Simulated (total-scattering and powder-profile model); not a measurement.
# CrB₂: the same powder, randomly packed and textured

CrB₂ (space group P6/mmm, No. 191); a = 2.970 Å and c = 3.070 Å. The lines were simulated for Mo Kα₁ and Kα₂ radiation, once for crystallites that point in all directions alike and once for a sample with a preferred orientation. Lines that stand closer than their width are drawn as one, and each pattern is scaled to its own strongest.

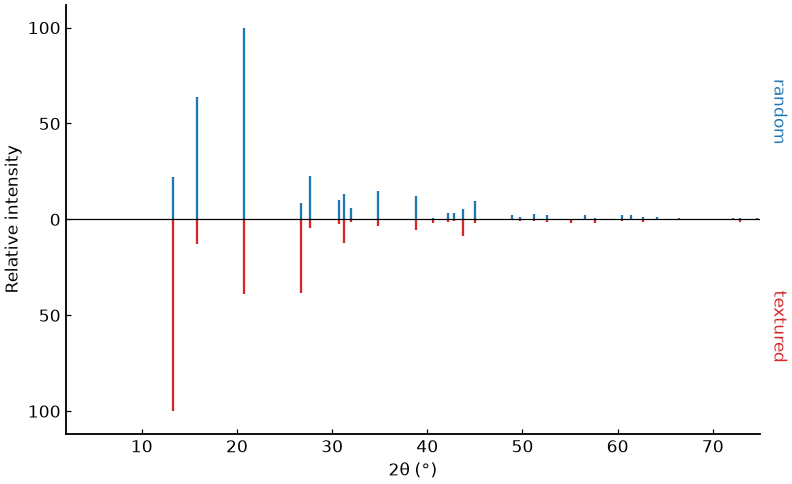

The clearest sign is the peak at 13.3°, (001): 22 % of the strongest in the random powder, 100 % in the textured one. The texture follows the March–Dollase function with parameter 0.5, under 1: crystallites lie mostly with (001) planes parallel to the sample's surface, as plates do, and reflections of planes near to them gain. All lines stay in place. Only the intensities mislead, for instance when they are used to find atomic positions or phase fractions.
